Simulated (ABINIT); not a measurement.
## CaS (Oldhamite): changed settings of a GW run in ABINIT

Aim: change inputs of a GW run on CaS (Oldhamite) and see what moves.

Method: PBE and many-body steps on it, plane waves, in ABINIT 10.8.3.

The database entry behind the starting cell differs from later determinations by our own check (0.1 to 0.3 % short, probably kX units), so it need not match the best structure at ambient conditions.

### Step 1. The structure

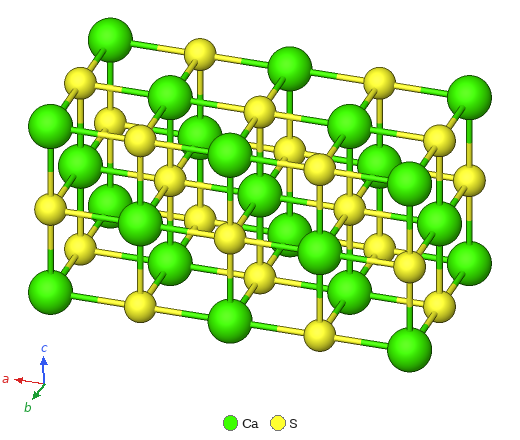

Start, viewed from a free direction; calcium green, sulfur yellow. 2×1×1 cells are drawn. This picture shows the conventional cell, with its axes. Some periodic images of atoms are drawn too.

The cell and positions come from the Crystallography Open Database and are kept as given unless a step says otherwise.

### Step 2. Screening, 4×4×4 mesh, 180 bands, screening to 217.7 eV

This step: ABINIT 10.8.3; RPA screening on PBE, plane waves, norm-conserving pseudopotentials.

The RPA dielectric matrix is built and inverted for each q.

File run.abi:

```
acell 3*1.0 Angstrom
rprim 
  -0.000000000000 2.843000000000 2.843000000000
  2.843000000000 0.000000000000 2.843000000000
  2.843000000000 2.843000000000 0.000000000000
ntypat 2
znucl 20 16
natom 2
typat 1 2
xred 
  0.000000000000 0.000000000000 0.000000000000
  0.500000000000 0.500000000000 0.500000000000
pp_dirpath "pseudos"
pseudos "Ca.upf, S.upf"
ecut 28
ngkpt 4 4 4
nshiftk 1
shiftk 0 0 0
kptopt 1
chksymbreak 0
istwfk *1
occopt 1
irdwfk 1
optdriver 3
nband 180
ecuteps 8
inclvkb 2
awtr 1
symchi 1
indata_prefix "in"
outdata_prefix "out"
tmpdata_prefix "tmp"
```

The run is started by

```
$ OMP_NUM_THREADS=1 mpirun -n 8 abinit run.abi > log
```

The program printed:

```text
.Version 10.8.3 of ABINIT. v10.8.2 released Aug 2026.

 Symmetries : space group Fm -3 m (#225); Bravais cF (face-center cubic)
[... echo of the input left out ...]
== DATASET  1 ==================================================================
-   mpi_nproc: 8, omp_nthreads: 1 (-1 if OMP is not activated)

--- !DatasetInfo
iteration_state: {dtset: 1, }
dimensions: {natom: 2, nkpt: 8, mband: 180, nsppol: 1, nspinor: 1, nspden: 1, mpw: 2209, }
cutoff_energies: {ecut:  28.0, pawecutdg:  -1.0, }
electrons: {nelect:   1.60000000E+01, charge:   0.00000000E+00, occopt:   1.00000000E+00, tsmear:   1.00000000E-02, }

 SCREENING: Calculation of the susceptibility and dielectric matrices

 Based on a program developped by R.W. Godby, V. Olevano, G. Onida, and L. Reining.
 Incorporated in ABINIT by V. Olevano, G.-M. Rignanese, and M. Torrent.
.Using double precision arithmetic ; gwpc =  8

[... cell and pseudopotentials left out ...]
--------------------------------------------------------------------------------

 ==== K-mesh for the wavefunctions ====
 Number of points in the irreducible wedge :     8
[... list of points left out ...]
 Together with 48 symmetry operations and time-reversal symmetry
 yields    64 points in the full Brillouin Zone.

 ==== Q-mesh for the screening function ====
 Number of points in the irreducible wedge :     8
[... list of points left out ...]
 Together with 48 symmetry operations and time-reversal symmetry
 yields    64 points in the full Brillouin Zone.

 setmesh: FFT mesh size selected  =    27x   27x   27
          total number of points  =        19683

 vcoul_init : cutoff-mode = AUXILIARY_FUNCTION
 q-points for optical limit:   1
     1)      0.000010    0.000020    0.000030

- screening: taking advantage of time-reversal symmetry
- Maximum band index for partially occupied states nbvw = 8
- Remaining bands to be divided among processors   nbcw = 172
- Number of bands treated by each node ~21

 Number of electrons calculated from density =   16.0000; Expected =   16.0000
 average of density, n =  0.051590
 r_s =    1.6664
 omega_plasma =   21.9097 [eV]

 calculating chi0 at frequencies [eV] :
  1    0.000000E+00    0.000000E+00
  2    0.000000E+00    2.190973E+01

--------------------------------------------------------------------------------
  q-point number  1        q = ( 0.000000, 0.000000, 0.000000) [r.l.u.]
--------------------------------------------------------------------------------
[... chi0 elements left out ...]
 For q-point:  0.000010 0.000020 0.000030
  dielectric constant =   5.0402
  dielectric constant without local fields =   5.9048

  Average fulfillment of the sum rule on Im[epsilon] for q-point    1 :     81.57  [%]
[... wings left out ...]
  q-point number  2        q = ( 0.250000, 0.000000, 0.000000) [r.l.u.]
--------------------------------------------------------------------------------
[... chi0 elements left out ...]
  Average fulfillment of the sum rule on Im[epsilon] for q-point    2 :     84.62  [%]

 [... 6 further q-points ...]
```

Wall time 10 s (8 MPI ranks of AMD EPYC 9R45, shared host); peak memory 1.4 GiB.

Numbers from this step:

```
ε∞ with local fields, on this mesh, along the program's q direction : 5.040
the same without local fields                                       : 5.905
plasma frequency                                                    : 21.91 eV
plane waves in the screening matrix                                 : 331
```

Local fields lower ε∞ by 15 %. On a Γ-centred mesh this coarse the value itself is usually too large, while a short band sum pulls it down.

### Step 3. Base

The self-energy is evaluated for the states that the input lists, and the levels follow from it, in one-shot runs by the linearised quasiparticle equation.

This step: G0W0 on PBE, plane waves, norm-conserving pseudopotentials.

Changes to run.abi since step 2:

```diff
@@ -23,8 +23,17 @@
 irdwfk 1
-optdriver 3
+optdriver 4
 nband 180
+gwcalctyp 0
+ecutsigx 28
+symsigma 1
+nkptgw 2
+kptgw 
+  0.0000000000 0.0000000000 0.0000000000
+  0.5000000000 0.5000000000 0.0000000000
+bdgw 
+  6 11
+  7 10
 ecuteps 8
-inclvkb 2
-awtr 1
-symchi 1
+irdscr 1
+ppmodel 1
 indata_prefix "in"
```

The program printed:

```text
.Version 10.8.3 of ABINIT. v10.8.2 released Aug 2026.

 Symmetries : space group Fm -3 m (#225); Bravais cF (face-center cubic)
[... echo of the input left out ...]
== DATASET  1 ==================================================================
-   mpi_nproc: 8, omp_nthreads: 1 (-1 if OMP is not activated)

--- !DatasetInfo
iteration_state: {dtset: 1, }
dimensions: {natom: 2, nkpt: 8, mband: 180, nsppol: 1, nspinor: 1, nspden: 1, mpw: 2209, }
cutoff_energies: {ecut:  28.0, pawecutdg:  -1.0, }
electrons: {nelect:   1.60000000E+01, charge:   0.00000000E+00, occopt:   1.00000000E+00, tsmear:   1.00000000E-02, }

 SIGMA: Calculation of the GW corrections

 Based on a program developped by R.W. Godby, V. Olevano, G. Onida, and L. Reining.
 Incorporated in ABINIT by V. Olevano, G.-M. Rignanese, and M. Torrent.
.Using double precision arithmetic ; gwpc =  8

[... cell and pseudopotentials left out ...]
--------------------------------------------------------------------------------

 ==== K-mesh for the wavefunctions ====
 Number of points in the irreducible wedge :     8
[... list of points left out ...]
 Together with 48 symmetry operations and time-reversal symmetry
 yields    64 points in the full Brillouin Zone.

 ==== Q-mesh for screening function ====
 Number of points in the irreducible wedge :     8
[... list of points left out ...]
 Together with 48 symmetry operations and time-reversal symmetry
 yields    64 points in the full Brillouin Zone.

 vcoul_init : cutoff-mode = AUXILIARY_FUNCTION
 q-points for optical limit:   1
     1)      0.000010    0.000020    0.000030
 setmesh: FFT mesh size selected  =    40x   40x   40
          total number of points  =        64000

 Number of electrons calculated from density =   16.0000; Expected =   16.0000
 average of density, n =  0.051590
 r_s =    1.6664
 omega_plasma =   21.9097 [eV]

 === KS Band Gaps ===
  >>>> For spin  1
   Minimum direct gap =   3.1624 [eV], located at k-point      :   0.5000  0.5000  0.0000
   Fundamental gap    =   2.3533 [eV], Top of valence bands at :   0.0000  0.0000  0.0000
                                       Bottom of conduction at :   0.5000  0.5000  0.0000
 SIGMA fundamental parameters:
 PLASMON POLE MODEL  1
 number of plane-waves for SigmaX                 2133
 number of plane-waves for SigmaC and W            331
 number of plane-waves for wavefunctions          2133
 number of bands                                   180
 number of independent spin polarizations            1
 number of spinorial components                      1
 number of k-points in IBZ                           8
 number of q-points in IBZ                           8
 number of symmetry operations                      48
 number of k-points in BZ                           64
 number of q-points in BZ                           64
 number of frequencies for dSigma/dE                 9
 frequency step for dSigma/dE [eV]                0.25
 number of omega for Sigma on real axis              0
 max omega for Sigma on real axis  [eV]           0.00
 zcut for avoiding poles [eV]                     0.10

 EPSILON^-1 parameters (SCR file):
 dimension of the eps^-1 matrix on file            331
 dimension of the eps^-1 matrix used               331
 number of plane-waves for wavefunctions          2133
 number of bands                                   180
 number of q-points in IBZ                           8
 number of frequencies                               2
 number of real frequencies                          1
 number of imag frequencies                          1

 matrix elements of self-energy operator (all in [eV])

 Perturbative Calculation

--- !SelfEnergy_ee
iteration_state: {dtset: 1, }
kpoint     : [   0.000,    0.000,    0.000, ]
spin       : 1
KS_gap     :    4.163
QP_gap     :    6.555
Delta_QP_KS:    2.392
data: !SigmaeeData |
     Band     E0 <VxcDFT>   SigX SigC(E0)      Z dSigC/dE  Sig(E)    E-E0       E
        6   4.216 -13.125 -16.180   1.590   0.782  -0.279 -14.270  -1.146   3.070
        7   4.216 -13.125 -16.180   1.590   0.782  -0.279 -14.270  -1.146   3.070
        8   4.216 -13.125 -16.180   1.590   0.782  -0.279 -14.270  -1.146   3.070
        9   8.379 -12.199  -6.191  -4.467   0.809  -0.236 -10.952   1.246   9.625
       10   8.379 -12.199  -6.191  -4.467   0.809  -0.236 -10.952   1.246   9.625
       11   8.379 -12.199  -6.191  -4.467   0.809  -0.236 -10.952   1.246   9.625

--- !SelfEnergy_ee
iteration_state: {dtset: 1, }
kpoint     : [   0.500,    0.500,    0.000, ]
spin       : 1
KS_gap     :    3.162
QP_gap     :    5.155
Delta_QP_KS:    1.992
data: !SigmaeeData |
     Band     E0 <VxcDFT>   SigX SigC(E0)      Z dSigC/dE  Sig(E)    E-E0       E
        7   3.407 -12.649 -16.057   1.832   0.780  -0.282 -13.878  -1.229   2.177
        8   3.407 -12.649 -16.057   1.832   0.780  -0.282 -13.878  -1.229   2.177
        9   6.569 -10.200  -5.414  -3.854   0.818  -0.222  -9.437   0.763   7.332
       10   9.816 -15.059  -8.130  -4.727   0.801  -0.248 -13.295   1.764  11.580

== END DATASET(S) ==============================================================
================================================================================

 -outvars: echo values of variables after computation  --------
           etotal      0.0000000000E+00
            nband         180
             nkpt           8
          spgroup         225
 [... the other variables as echoed above ...]

 Calculation completed.
```

Elapsed: 9.5 s, on 8 MPI ranks; peak memory 1.6 GiB.

Numbers from this step:

```yaml
g0w0_gap_on_the_points_computed: 4.262 eV
starting_gap_on_the_mesh: 2.353 eV
k_of_the_valence_top: 0, 0, 0
k_of_the_conduction_bottom: 0.5, 0.5, 0
z_at_the_valence_top: 0.782
z_at_the_conduction_bottom: 0.818
least_direct_g0w0_gap_on_the_computed_points: 5.155 eV
```

The gap on the mesh goes from 2.35 eV to 4.26 eV, a correction of +1.91 eV.

### Step 4. Smaller part of the screening matrix

Changes to run.abi since step 3:

```diff
@@ -35,3 +35,3 @@
   7 10
-ecuteps 8
+ecuteps 2
 irdscr 1
```

The program printed:

```text
.Version 10.8.3 of ABINIT. v10.8.2 released Aug 2026.

 Symmetries : space group Fm -3 m (#225); Bravais cF (face-center cubic)
[... echo of the input left out ...]
== DATASET  1 ==================================================================
-   mpi_nproc: 8, omp_nthreads: 1 (-1 if OMP is not activated)

--- !DatasetInfo
iteration_state: {dtset: 1, }
dimensions: {natom: 2, nkpt: 8, mband: 180, nsppol: 1, nspinor: 1, nspden: 1, mpw: 2209, }
cutoff_energies: {ecut:  28.0, pawecutdg:  -1.0, }
electrons: {nelect:   1.60000000E+01, charge:   0.00000000E+00, occopt:   1.00000000E+00, tsmear:   1.00000000E-02, }

 SIGMA: Calculation of the GW corrections

 Based on a program developped by R.W. Godby, V. Olevano, G. Onida, and L. Reining.
 Incorporated in ABINIT by V. Olevano, G.-M. Rignanese, and M. Torrent.
.Using double precision arithmetic ; gwpc =  8

[... cell and pseudopotentials left out ...]
--------------------------------------------------------------------------------

 ==== K-mesh for the wavefunctions ====
 Number of points in the irreducible wedge :     8
[... list of points left out ...]
 Together with 48 symmetry operations and time-reversal symmetry
 yields    64 points in the full Brillouin Zone.

 ==== Q-mesh for screening function ====
 Number of points in the irreducible wedge :     8
[... list of points left out ...]
 Together with 48 symmetry operations and time-reversal symmetry
 yields    64 points in the full Brillouin Zone.

 vcoul_init : cutoff-mode = AUXILIARY_FUNCTION
 q-points for optical limit:   1
     1)      0.000010    0.000020    0.000030
 setmesh: FFT mesh size selected  =    40x   40x   40
          total number of points  =        64000

 Number of electrons calculated from density =   16.0000; Expected =   16.0000
[...]
number of omega for Sigma on real axis              0
 max omega for Sigma on real axis  [eV]           0.00
 zcut for avoiding poles [eV]                     0.10

 EPSILON^-1 parameters (SCR file):
 dimension of the eps^-1 matrix on file            331
 dimension of the eps^-1 matrix used                51
 number of plane-waves for wavefunctions          2133
 number of bands                                   180
 number of q-points in IBZ                           8
 number of frequencies                               2
 number of real frequencies                          1
 number of imag frequencies                          1

 matrix elements of self-energy operator (all in [eV])

 Perturbative Calculation

--- !SelfEnergy_ee
iteration_state: {dtset: 1, }
kpoint     : [   0.000,    0.000,    0.000, ]
spin       : 1
KS_gap     :    4.163
QP_gap     :    6.308
Delta_QP_KS:    2.145
data: !SigmaeeData |
     Band     E0 <VxcDFT>   SigX SigC(E0)      Z dSigC/dE  Sig(E)    E-E0       E
        6   4.216 -13.125 -16.180   2.032   0.792  -0.263 -13.935  -0.810   3.406
        7   4.216 -13.125 -16.180   2.032   0.792  -0.263 -13.935  -0.810   3.406
        8   4.216 -13.125 -16.180   2.032   0.792  -0.263 -13.935  -0.810   3.406
[...]
--- !SelfEnergy_ee
iteration_state: {dtset: 1, }
kpoint     : [   0.500,    0.500,    0.000, ]
spin       : 1
KS_gap     :    3.162
QP_gap     :    4.895
Delta_QP_KS:    1.733
data: !SigmaeeData |
     Band     E0 <VxcDFT>   SigX SigC(E0)      Z dSigC/dE  Sig(E)    E-E0       E
[...]
9   6.569 -10.200  -5.414  -3.811   0.821  -0.217  -9.399   0.801   7.370
       10   9.816 -15.059  -8.130  -4.525   0.809  -0.236 -13.115   1.945  11.761

== END DATASET(S) ==============================================================
================================================================================

 -outvars: echo values of variables after computation  --------
           etotal      0.0000000000E+00
            nband         180
             nkpt           8
          spgroup         225
 [... the other variables as echoed above ...]

 Calculation completed.
```

Wall time 2.5 s (8 MPI ranks); peak memory 0.14 GiB; 18 s of CPU time.

Numbers from this step:

```yaml
g0w0_gap_on_the_points_computed: 3.964 eV
starting_gap_on_the_mesh: 2.353 eV
k_of_the_valence_top: 0, 0, 0
k_of_the_conduction_bottom: 0.5, 0.5, 0
z_at_the_valence_top: 0.792
z_at_the_conduction_bottom: 0.821
least_direct_g0w0_gap_on_the_computed_points: 4.895 eV
```

### Step 5. No symmetry in the self-energy

Changes to run.abi since step 4:

```diff
@@ -27,3 +27,3 @@
 ecutsigx 28
-symsigma 1
+symsigma 0
 nkptgw 2
@@ -35,3 +35,3 @@
   7 10
-ecuteps 2
+ecuteps 8
 irdscr 1
```

The program printed:

```text
.Version 10.8.3 of ABINIT. v10.8.2 released Aug 2026.

 Symmetries : space group Fm -3 m (#225); Bravais cF (face-center cubic)
[... echo of the input left out ...]
== DATASET  1 ==================================================================
-   mpi_nproc: 8, omp_nthreads: 1 (-1 if OMP is not activated)

--- !DatasetInfo
iteration_state: {dtset: 1, }
dimensions: {natom: 2, nkpt: 8, mband: 180, nsppol: 1, nspinor: 1, nspden: 1, mpw: 2209, }
cutoff_energies: {ecut:  28.0, pawecutdg:  -1.0, }
[...]
Band     E0 <VxcDFT>   SigX SigC(E0)      Z dSigC/dE  Sig(E)    E-E0       E
[...]
9   6.569 -10.200  -5.414  -3.854   0.818  -0.222  -9.437   0.763   7.332
       10   9.816 -15.059  -8.130  -4.727   0.801  -0.248 -13.295   1.764  11.580

== END DATASET(S) ==============================================================
================================================================================

 -outvars: echo values of variables after computation  --------
           etotal      0.0000000000E+00
            nband         180
             nkpt           8
          spgroup         225
 [... the other variables as echoed above ...]

 Calculation completed.
```

Elapsed: 49 s, on 8 MPI ranks; peak memory 1.6 GiB; 6.5 min of CPU time.

Numbers from this step:

```yaml
g0w0_gap_on_the_points_computed: 4.262 eV
starting_gap_on_the_mesh: 2.353 eV
k_of_the_valence_top: 0, 0, 0
k_of_the_conduction_bottom: 0.5, 0.5, 0
least_direct_g0w0_gap_on_the_computed_points: 5.154 eV
```

Against G0W0 in ABINIT (4×4×4 mesh, 180 bands, screening to 217.7 eV, Godby-Needs plasmon pole), the gap moves by +0.000 eV.

(Continued in part 2 of 2.)

[Paths, hosts, dates, memory and timing lines, banners, echoed tables and standing remarks are left out of the program output.]

[Logs are printed without paths, hosts, clocks, repeated set-up lines and the standing remarks that a program may print on its own settings, such as how far it seeks lower states.]

[Runs of the session that timed out or met a known fault of the program may be left out.]

[Hosts, paths, dates, database ids (printed as entryN), source tags and the programs' standing remarks are cut or masked in the printed files.]

[G0W0 gaps are taken among the corrected bands and points alone; a level outside them can change the order at an edge.]

[Where the unnamed code stands beside ABINIT at settings called matched, ABINIT's density can come from a denser mesh and the files from another edition; pairs whose starting gaps differed by over 0.03 eV were left out, so agreement reads better than it is.]
